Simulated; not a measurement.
# MnSb: candidate structures, part 3 of 4

2 trial structures of MnSb are relaxed, then compared.

DFT r2SCAN, scalar-relativistic, plane waves, PAW. The steps go on from the part before.

## Step 7: The relaxation (candidate B)

File input.yaml:

```yaml
crystal:
  lattice:
    - [3.5382679942, 0.0, 0.0]
    - [0.0, 3.5382679942, 0.0]
    - [0.0, 0.0, 3.5382679942]
  atoms:
    - { symbol: Mn, position: [0.0, 0.0, 0.0], spin: 4.7 }
    - { symbol: Sb, position: [0.5, 0.5, 0.5], spin: -0.28 }
basis:
  ecutwfc: 500
kpoints:
  mp_grid: { grid: [16, 16, 16] }
hamiltonian:
  xc: r2scan
scf:
  occupations: { method: gaussian, width: 0.1 }
output:
  forces: true
  stress: true
  eigenvalues: true
  populations: true
magnetization:
  spin_polarized: true
relax:
  adjacent_minimum: "off"
  f_tol: 0.01
  max_steps: 80
  cell: { stress_tol: 0.05 }
```

Run with:

```
> dft run input.yaml --threads 1 --pin off --max-ram 2560MiB --backend cpu --events-out ev --progress --plain --runs-dir out
```

Output:

```text
Warning: RAYON_NUM_THREADS=1 ignored (pool sized by the plan → 1); use --threads N
Engine: dft, x86_64-unknown-linux-gnu
Pseudopotentials: kind: paw
Pseudopotential: Mn, paw, valence charge 15, recommended cutoff 500 eV (meta_gga), Mn.paw
Pseudopotential: Sb, paw, valence charge 15, recommended cutoff 500 eV (meta_gga), Sb.paw
Functional definition: r2SCAN
  parameter k0 = 0.174
  parameter k1 = 0.065
  parameter a1 = 4.9479
  exchange = r2scan_x(k0 = k0, k1 = k1, a1 = a1)
  correlation = r2scan_c
Crystal: 2 atoms, lattice volume = 44.297 Å³
Basis set: ecut = 500 eV, 1141 PW (Γ), exchange–correlation on 108×108×108 points (64 copies of the dense FFT grid, shifted against one another)
Bands: 22, of which v1, the nominal top of the filled ones, is band 15 counted from 1 (14 counted from 0)
Symmetry: 48 space group operations
Space group: Pm-3m (ITA 221), of the structure as read, at distance tolerance 3.5e-5 Å
Magnetic group: BNS 221.92 (UNI 1594), of the structure as read, at distance tolerance 3.5e-5 Å
k-points: 165 of 4096
Non-local potential: Mn, projectors of the file, l = 0: 3, l = 1: 2, l = 2: 3, l = 3: 1
Non-local potential: Sb, projectors of the file, l = 0: 2, l = 1: 2, l = 2: 2, l = 3: 2
PAW form: soft (Blöchl's): semilocal exchange-correlation on the pseudo side does not see the compensation charge
PAW frozen core: Mn, regenerated for the run's functional (the file was generated under x = pbe(κ = 0.804, μ = 0.2195149727645171), c = pbe(β = 0.06672455060314922))
PAW frozen core: Sb, regenerated for the run's functional (the file was generated under x = pbe(κ = 0.804, μ = 0.2195149727645171), c = pbe(β = 0.06672455060314922))
PAW one-centre angular grid: Mn, 590 points (default); XC on 160 Gauss nodes
PAW one-centre angular grid: Sb, 590 points (default); XC on 160 Gauss nodes
Initial density: superposition of atomic densities (chi_scale 0.1, normalization cell)
Starting moments: Σ|m| = 4.98 μB on 2 of 2 sites
Initial wavefunctions: pseudopotential atomic-orbital guess
Functional: x = r2scan, c = r2scan; τ floored in thin density (d = 2e-4 eV/Å³)
iter 1 solved again at ethr=5.97e-4 eV; its pass at ethr=3.10e-3 eV (dr2=1.79e-1 eV) is discarded
SCF iter   1: F=—  HF=-10402.236033 eV  |F-HF|=—  |Δ(HF+E_count)|=         —  Δρ=1.58e-2 (↑1.58e-2 ↓1.32e-2)  dr2=2.11e-1  dr2_τ=2.74e-3  dr2_m=5.01e-3  M=4.266 μB ∫|m|=4.696 μB  β_m=1.00  ethr=5.97e-4  ⟨swp⟩=2.1  Hψ=44580  notcnv=0
Mixer restart at iter 1: flushing history
eigensolver tolerance schedule calibrated: the retry pair's looser diagonalisation under-reported the residual by θ = 0.15 (0.21/decade); ethr = c·dr2/N_el runs at the constant in force after the calibration composes with the one it found (an armed cap, an earlier calibration), c = 2.3e-2
preconditioner: auto → Kerker (q_TF=auto, 2.557 Å⁻¹)  [metal: Δε(μ)=0.015 eV  Ē_g=9.081 eV  σ=0.100 eV  W_gap=0.08  n_scr=18 (ndim 8)  ℏωp=19.3 eV  f_vac=0.000  D(μ)=1.21/eV (n_scr^D=6)]
spin=Collinear: Kerker preconditioning applied to the charge; magnetization (m = ρ↑ − ρ↓) channel mixes plain (no charge-response kernel on spin).
SCF iter   2: F=—  HF=-10402.469308 eV  |F-HF|=—  |Δ(HF+E_count)|=         —  Δρ=1.33e-2 (↑5.21e-3 ↓1.33e-2)  dr2=7.61e-2  dr2_τ=2.95e-3  dr2_m=1.30e-2  M=4.097 μB ∫|m|=4.698 μB  β_m=1.00  ethr=1.59e-4  ⟨swp⟩=2.5  Hψ=13934  notcnv=0  defer=207
Mixer restart at iter 2: flushing history
SCF iter   3: F=—  HF=-10402.592101 eV  |F-HF|=—  |Δ(HF+E_count)|=   1.23e-1  Δρ=7.43e-3 (↑5.37e-3 ↓7.43e-3)  dr2=4.36e-2  dr2_τ=9.12e-4  dr2_m=8.95e-4  M=4.040 μB ∫|m|=4.718 μB  β_m=1.00  ethr=5.76e-5  ⟨swp⟩=2.0  Hψ=15561  notcnv=0  defer=408  κ⁻¹=1.0e0(r=1)
SCF iter   4: F=—  HF=-10402.716791 eV  |F-HF|=—  |Δ(HF+E_count)|=   1.25e-1  Δρ=3.24e-3 (↑3.24e-3 ↓2.96e-3)  dr2=1.06e-2  dr2_τ=1.78e-4  dr2_m=8.44e-5  M=3.999 μB ∫|m|=4.735 μB  β_m=1.00  ethr=3.30e-5  ⟨swp⟩=2.0  Hψ=14123  notcnv=0  defer=434  κ⁻¹=1.0e-1(r=2)
SCF iter   5: F=—  HF=-10402.749976 eV  |F-HF|=—  |Δ(HF+E_count)|=   3.32e-2  Δρ=1.53e-3 (↑1.53e-3 ↓1.35e-3)  dr2=2.22e-3  dr2_τ=3.35e-5  dr2_m=7.07e-5  M=4.013 μB ∫|m|=4.727 μB  β_m=1.00  ethr=8.02e-6  ⟨swp⟩=2.0  Hψ=14420  notcnv=0  defer=482  κ⁻¹=6.5e-3(r=3)
SCF iter   6: F=—  HF=-10402.753085 eV  |F-HF|=—  |Δ(HF+E_count)|=   3.11e-3  Δρ=9.04e-4 (↑6.73e-4 ↓9.04e-4)  dr2=1.17e-3  dr2_τ=4.99e-6  dr2_m=2.47e-5  M=4.041 μB ∫|m|=4.713 μB  β_m=1.00  ethr=1.68e-6  ⟨swp⟩=2.0  Hψ=14199  notcnv=0  defer=481  κ⁻¹=1.2e-3(r=4)
SCF iter   7: F=—  HF=-10402.754181 eV  |F-HF|=—  |Δ(HF+E_count)|=   1.10e-3  Δρ=6.42e-4 (↑3.72e-4 ↓6.42e-4)  dr2=6.72e-4  dr2_τ=2.07e-6  dr2_m=1.48e-5  M=4.039 μB ∫|m|=4.722 μB  β_m=1.00  ethr=8.82e-7  ⟨swp⟩=2.0  Hψ=11372  notcnv=0  defer=479  κ⁻¹=5.4e-4(r=5)
SCF iter   8: F=—  HF=-10402.754695 eV  |F-HF|=—  |Δ(HF+E_count)|=   5.15e-4  Δρ=4.09e-4 (↑4.09e-4 ↓3.39e-4)  dr2=2.58e-4  dr2_τ=1.24e-6  dr2_m=3.07e-6  M=4.036 μB ∫|m|=4.742 μB  β_m=1.00  ethr=5.09e-7  ⟨swp⟩=2.5  Hψ=11706  notcnv=0  defer=481  κ⁻¹=1.5e-4(r=6)
SCF iter   9: F=—  HF=-10402.755065 eV  |F-HF|=—  |Δ(HF+E_count)|=   3.70e-4  Δρ=4.07e-4 (↑2.96e-4 ↓4.07e-4)  dr2=7.65e-5  dr2_τ=1.91e-6  dr2_m=1.43e-5  M=4.041 μB ∫|m|=4.746 μB  β_m=1.00  ethr=1.95e-7  ⟨swp⟩=2.4  Hψ=12337  notcnv=0  defer=481  κ⁻¹=1.1e-4(r=7)
SCF iter  10: F=—  HF=-10402.755288 eV  |F-HF|=—  |Δ(HF+E_count)|=   2.23e-4  Δρ=1.35e-4 (↑1.35e-4 ↓1.35e-4)  dr2=1.27e-5  dr2_τ=3.73e-7  dr2_m=7.98e-7  M=4.042 μB ∫|m|=4.737 μB  β_m=1.00  ethr=5.79e-8  ⟨swp⟩=2.5  Hψ=12604  notcnv=0  defer=481  κ⁻¹=6.1e-5(r=8)
SCF iter  11: F=—  HF=-10402.755349 eV  |F-HF|=—  |Δ(HF+E_count)|=   6.11e-5  Δρ=8.25e-5 (↑4.63e-5 ↓8.25e-5)  dr2=4.24e-6  dr2_τ=4.35e-8  dr2_m=3.41e-7  M=4.042 μB ∫|m|=4.734 μB  β_m=1.00  ethr=9.60e-9  ⟨swp⟩=2.5  Hψ=12559  notcnv=0  defer=481  κ⁻¹=3.9e-5(r=8)
SCF iter  12: F=—  HF=-10402.755360 eV  |F-HF|=—  |Δ(HF+E_count)|=   1.08e-5  Δρ=3.38e-5 (↑2.74e-5 ↓3.38e-5)  dr2=1.41e-6  dr2_τ=6.42e-9  dr2_m=3.43e-8  M=4.041 μB ∫|m|=4.735 μB  β_m=1.00  ethr=3.21e-9  ⟨swp⟩=2.0  Hψ=12245  notcnv=0  defer=481  κ⁻¹=1.7e-5(r=8)
SCF iter  13: F=—  HF=-10402.755364 eV  |F-HF|=—  |Δ(HF+E_count)|=   3.80e-6  Δρ=1.92e-5 (↑1.55e-5 ↓1.92e-5)  dr2=3.28e-7  dr2_τ=3.08e-9  dr2_m=4.90e-9  M=4.041 μB ∫|m|=4.735 μB  β_m=1.00  ethr=1.07e-9  ⟨swp⟩=2.0  Hψ=12256  notcnv=0  defer=481  κ⁻¹=2.1e-5(r=8)
SCF iter  14: F=—  HF=-10402.755365 eV  |F-HF|=—  |Δ(HF+E_count)|=   1.30e-6  Δρ=1.10e-5 (↑1.10e-5 ↓9.99e-6)  dr2=1.03e-7  dr2_τ=2.48e-9  dr2_m=5.06e-9  M=4.041 μB ∫|m|=4.734 μB  β_m=1.00  ethr=2.48e-10  ⟨swp⟩=2.9  Hψ=12882  notcnv=0  defer=481  κ⁻¹=3.6e-5(r=8)
SCF iter  15: F=—  HF=-10402.755365 eV  |F-HF|=—  |Δ(HF+E_count)|=   2.56e-7  Δρ=3.39e-6 (↑3.09e-6 ↓3.39e-6)  dr2=1.33e-8  dr2_τ=1.04e-10  dr2_m=3.89e-10  M=4.041 μB ∫|m|=4.734 μB  β_m=1.00  ethr=7.79e-11  ⟨swp⟩=2.4  Hψ=12490  notcnv=0  defer=481  κ⁻¹=2.5e-5(r=8)
SCF iter  16: F=—  HF=-10402.755366 eV  |F-HF|=—  |Δ(HF+E_count)|=   6.99e-8  Δρ=1.65e-6 (↑1.30e-6 ↓1.65e-6)  dr2=9.98e-10  dr2_τ=1.75e-11  dr2_m=2.94e-10  M=4.041 μB ∫|m|=4.734 μB  β_m=1.00  ethr=1.01e-11  ⟨swp⟩=2.5  Hψ=12649  notcnv=0  defer=481  κ⁻¹=1.8e-6(r=8)
SCF iter  17: F=-10402.755365 eV  HF=-10402.755365 eV  |F-HF|=3.02e-9  |Δ(HF+E_count)|=   1.12e-7  Δρ=2.48e-6 (↑1.37e-6 ↓2.48e-6)  dr2=5.74e-9  dr2_τ=2.79e-11  dr2_m=5.62e-10  M=4.041 μB ∫|m|=4.734 μB  ethr=1.00e-12  ⟨swp⟩=4.5  Hψ=27492  notcnv=0
the search or the solves at the SCF's close seem to have found levels that the self-consistency loop had missed (the run counts 1). By its estimate they hold under 1e-12 electrons; where the run keeps them, the occupations were computed again with them
SCF 1 converged in 17 iterations: F = -10402.755365 eV  dr2 = 5.74e-9
relax step   1: F+E_penalty+E_count = -10402.75536542 eV  Δ(F+E_penalty+E_count) = +0.000e0 eV  max|allowed force component| = 2.403e-29 eV/Å  Δτ_max = 0.0000 Å  P = -2.179 GPa  Ω = 44.297 Å³  (17 SCF iters, dr2 threshold 1.00e-7 eV, accepted)
[... 20 lines left out ...]
relax step   2: F+E_penalty+E_count = -10402.76922205 eV  Δ(F+E_penalty+E_count) = -1.386e-2 eV  max|allowed force component| = 4.010e-30 eV/Å  Δτ_max = 0.0000 Å  P = +0.273 GPa  Ω = 42.185 Å³  energy of the carried Pulay correction = +8.665e-4 eV  (11 SCF iters, dr2 threshold 2.00e-7 eV, accepted)
[... 12 lines left out ...]
relax step   3: F+E_penalty+E_count = -10402.76931067 eV  Δ(F+E_penalty+E_count) = -8.862e-5 eV  max|allowed force component| = 3.550e-30 eV/Å  Δτ_max = 0.0000 Å  P = -0.011 GPa  Ω = 42.411 Å³  energy of the carried Pulay correction = +7.720e-4 eV  (8 SCF iters, dr2 threshold 1.87e-7 eV, accepted)
[... 18 lines left out ...]
relax step   4: F+E_penalty+E_count = -10402.76862424 eV  Δ(F+E_penalty+E_count) = +6.864e-4 eV  max|allowed force component| = 9.565e-30 eV/Å  Δτ_max = 0.0000 Å  P = -0.025 GPa  Ω = 42.411 Å³  stress off target by 2.48e-2 GPa  SCF on the basis re-selected at this cell (its energy is not comparable with the rows above)  (14 SCF iters)
basis re-selected at this cell: Δ(F+E_penalty+E_count) = +6.864e-4 eV, ΔP = -0.014 GPa vs the last step (what re-selecting the basis moved, of the pressure what is left beyond the Pulay correction that the steps carried, after the strain that the cell walked since its last selection, with what the two solves' SCF thresholds leave and, on support functions, any second-order correction that the steps lacked; it is no measure of the basis error at this ecutwfc). This SCF's stress stands 2.48e-2 GPa from its target on what of the cell is left free (relax.cell.stress_tol is 5.00e-2 GPa) and its largest allowed force component is 9.56e-30 eV/Å (relax.f_tol is 1.00e-2 eV/Å): within both
SCF converged after 14 iterations
Stability not checked: this state was not tested for a lower state beside it, because the mixer in use, unlike msr1, does not test its closes by its own steps (another_mixer; see scf.mixing.algorithm and scf.lower_state_search)
Magnetization: 3.9468 μB (16.9734 up, 13.0266 down)
Absolute magnetization: 4.6272 μB (∫|ρ↑−ρ↓|, with the PAW one-centre terms)
Spin contamination: 0.3443 ħ² per cell (⟨S²⟩ above its minimum at these occupations)
Per-site moments (μB) at R_I (Å): [(4.181725734172402, 1.245792816113985), (-0.22602579420072627, 1.245792816113985)]
Free energy (F): -10402.768624 eV
Harris-Foulkes:  -10402.768624 eV  (|F-HF|=7.28e-12)
Internal energy: -10402.762649 eV  (E = F + TS)
E sigma→0 (E₀):  -10402.765636 eV
Entropy (-TS):   -0.005976 eV (-2.988 meV/atom)
Fermi energy:    12.941299 eV
--- Per-component energies (eV) ---
  E_band       = -432.584920
  E_kinetic    = 507.367809
  E_local      = -3503.068615  (includes V_loc(G=0)·N_el)
  E_nonlocal   = 616.914776
  E_hartree    = 1511.345596
  E_xc         = -234.590795
  E_vxc        = -260.740349  (∫ρ·V_xc dr)
  E_paw        = -5919.893489  (= ΣΔE_a)
  E_vpaw       = -833.633831  (= ΣTr[D̂ρ^β])
  E_aug_tail   = -0.000005  (compensation charges beyond the density's cutoff)
  E_vtau       = 17.883973  (kinetic-family band-sum trace: ∫τ·v_τ [+ j·A + Jᵃ·Aᵃ] dr)
  E_ewald      = -3381.060920
  E_core_change = 0.222994  (= ΣΔE_core)
  E_smearing   = -0.005976  (= −TS)
  E_closure    = -0.000000  (closes the sum)
  Σ components = -10402.768624   (vs F -10402.768624, Δ=0.00e0)
--- Forces (eV/Å), atoms counted from 1 ---
  atom   1  Mn    -0.00000000     0.00000000    -0.00000000
  atom   2  Sb     0.00000000    -0.00000000    -0.00000000
  max |Σ_I F_I| component: 1.87e-29 eV/Å
--- Stress (GPa, compression-positive) ---
       -0.024794       0.000000       0.000000
        0.000000      -0.024794      -0.000000
        0.000000      -0.000000      -0.024794
  P = ⅓ Tr σ = -0.0248 GPa (-0.248 kbar)
--- Band table (eV; the first three rows and the last of 330) ---
  k-point 0 ↑: bands = ["-72.6656", "-40.1523", "-40.1523", "-40.1523", "-16.9455", "-16.9455", "-16.8976", "-16.8976", "-16.8976", "0.3326", "8.5135", "8.5135", "9.4802", "9.4802", "9.4802", "13.2452", "13.2452", "13.2452", "15.6301", "18.7239", "18.7239", "26.4852"]
  k-point 1 ↑: bands = ["-72.6656", "-40.1526", "-40.1523", "-40.1523", "-16.9454", "-16.9434", "-16.8981", "-16.8981", "-16.8975", "0.3802", "8.5060", "8.5187", "9.4523", "9.4523", "9.4808", "12.7149", "13.3256", "13.3256", "15.9706", "18.7444", "19.0574", "26.0395"]
  k-point 2 ↑: bands = ["-72.6655", "-40.1535", "-40.1522", "-40.1522", "-16.9451", "-16.9375", "-16.8998", "-16.8998", "-16.8973", "0.5221", "8.4626", "8.5335", "9.3767", "9.3767", "9.4823", "11.7156", "13.5578", "13.5578", "16.4480", "18.8057", "20.0266", "24.9907"]
  k-point 164 ↓: bands = ["-67.0207", "-34.5358", "-34.5358", "-34.5358", "-16.9591", "-16.9591", "-16.9591", "-16.8824", "-16.8824", "5.4979", "8.6621", "8.6621", "8.6621", "14.4697", "14.4697", "14.4697", "15.2550", "15.2550", "16.2892", "16.2892", "16.2892", "17.8894"]
--- Relaxed structure (3 steps of the walk, 3 accepted, 1 SCFs on fresh bases) ---
  F+E_penalty+E_count = -10402.76862424 eV   max|allowed force component| = 9.565e-30 eV/Å   (the final SCF, on the basis selected at the relaxed cell)
  cell:  # Å, volume = 42.4105 Å³
    - [3.4873154799413877, -7.703719777548943e-34, 5.135813185032629e-34]
    - [-7.061743129419864e-34, 3.4873154799413877, 0.0]
    - [-3.851859888774472e-34, 0.0, 3.4873154799413877]
  atoms:
    - { symbol: Mn, position: [3.685461555349176e-36, -1.1339881708765901e-36, 5.66994085436748e-37] }
    - { symbol: Sb, position: [0.5, 0.5, 0.5] }
--- Löwdin populations: 2 sites ---
  site symbol       q [e]    m [muB]
     0     Mn     14.1975     4.2902
     1     Sb     15.6150    -0.3674
  spilling = 0.006249 (of n_electrons = 30.000000)
```

Run time: 2.8 min. Hardware: 1 thread of Intel Xeon 6975P-C (Granite Rapids), shared host; peak memory 0.72 GiB.

Relaxation path:

```csv
step,E - E(step 1) (eV/cell),largest force component (eV/Å),pressure (GPa),volume (Å³)
1,0.0000,0.0000,-2.18,44.30
2,-0.0139,0.0000,0.27,42.19
3,-0.0139,0.0000,-0.01,42.41
4,-0.0133,0.0000,-0.02,42.41
```

Step 1 is the start. Step 4 repeats the geometry before it on a plane-wave basis chosen anew for that cell, so its energy need not be comparable with the rows above.

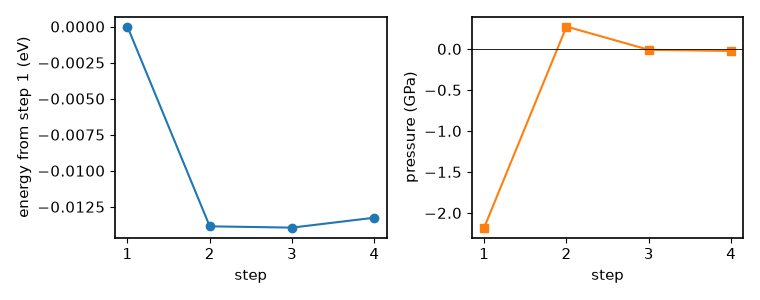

Energy and pressure along the relaxation.

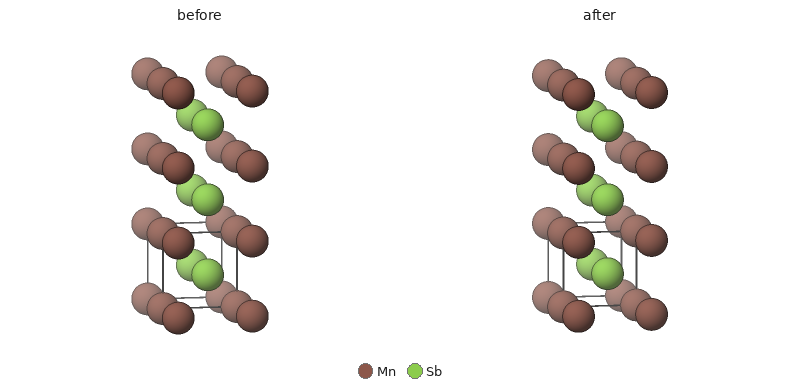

The structure before (left) and after (right) the relaxation, drawn at the same scale. The change is too small to see at this scale.

|  | before | after | change |
| --- | --- | --- | --- |
| a (Å) | 3.538 | 3.487 | -1.4 % |
| b (Å) | 3.538 | 3.487 | -1.4 % |
| c (Å) | 3.538 | 3.487 | -1.4 % |
| volume (Å³/atom) | 22.15 | 21.21 | -4.3 % |
| shortest distance (Å) | 3.064 | 3.020 | -1.4 % |
| space group (0.01 Å) | Pm-3m | Pm-3m | same |

The run keeps the 48 symmetry operations of the start, so it could not have lowered the symmetry.

Per atom:

| atom | moment in the atom's sphere (μB) | Löwdin electrons |
| --- | --- | --- |
| Mn1 | 4.18 | 14.20 |
| Sb2 | -0.23 | 15.62 |

The Löwdin counts miss 0.19 of the 30 electrons, which the atomic orbitals do not span, so they are no charges.

(Part 3 of 4 ends here.)
